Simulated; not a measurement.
## CaF2 (Fluorite, Fm-3m): optical mode 3 T2g single part against strain, fitted and tested on a withheld row

System: CaF2 (Fluorite, Fm-3m), 2 F and 1 Ca in the cell. From the study “CaF2 (Fluorite, Fm-3m) under uniaxial strain along [001]”.

Method: DFT LDA, scalar-relativistic, plane waves, PAW; PAW set soft_1. Settings shared by all rows: cutoff 420 eV, 8×8×8 k-mesh. These are harmonic frequencies at zero temperature: anharmonic shifts, linewidths and thermal expansion are left out. The PAW files were made for PBE; the program adapts parts of them to the functional of the run, but their partial waves stay those of PBE, an approximation that was not tested in this session. Only the zone centre was solved, so an instability at another wavevector cannot show here.

Without the LO-TO term; optical modes are counted from below at rest and tracked from member to member by their patterns, and modes that stay within 0.3 cm⁻¹ of each other stand once; the edges not held and the atoms are relaxed in each cell.

Computed values, one withheld:

```csv
strain (%),optical mode 3 T2g single part (cm⁻¹)
-4,384.46
-3,372.40
-2,360.83
-1,349.67
0,?
1,328.29
2,318.01
3,307.91
4,297.93
```

**Question.** Choose a law, fit it, and give the withheld optical mode 3 T2g single part (strain = 0 %).

**Law.** A mode that keeps its pattern shifts smoothly with strain, linearly at first; a cubic holds the slope and its change. In symbols, ω = c0 + c1 x + c2 x² + c3 x³, x in %, with optical mode 3 T2g single part in cm⁻¹.

**Fit.** Least squares on 8 rows gives c0 = 338.83, c1 = -10.6685, c2 = 0.14767 and c3 = -0.0091835.

```csv
strain (%),computed,fit,computed − fit
-4,384.46,384.454,0.006
-3,372.40,372.412,-0.012
-2,360.83,360.831,-0.001
-1,349.67,349.655,0.015
1,328.29,328.300,-0.010
2,318.01,318.010,0.000
3,307.91,307.906,0.004
4,297.93,297.931,-0.001
```

At zero strain the mode shifts by -10.7 cm⁻¹, or -3.15 %, for each percent of strain.

**Prediction.** At strain = 0 % the law predicts 338.830 cm⁻¹. The computed value is 338.81 cm⁻¹, 0.020 below the prediction (under 0.1 % of it). The row lies between fitted rows, so this is an interpolation. The miss is 2.5 times the rms residual of the fit, 0.008.

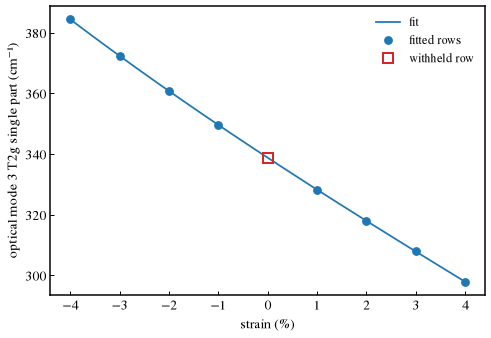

The rows, the fitted law and the withheld row.

Measured cost of this study's runs, whether or not they are used above (LDA, CaF2, 3 atoms, k-mesh 8×8×8, cutoff 420 eV), all on 4 threads of Intel Xeon at 2.50GHz (Skylake/Cascade Lake), shared host:

| run | runs | wall time |
| --- | --- | --- |
| cell relaxation | 10 | 3.1 to 11 s each |
| DFPT phonons | 9 | 21 to 73 s each |

[Logs are printed without paths, hosts, clocks, repeated set-up lines and the standing remarks that a program may print on its own settings, such as how far it seeks lower states.]

[Hosts, paths, dates, database ids (printed as entryN), source tags and the programs' standing remarks are cut or masked in the printed files.]
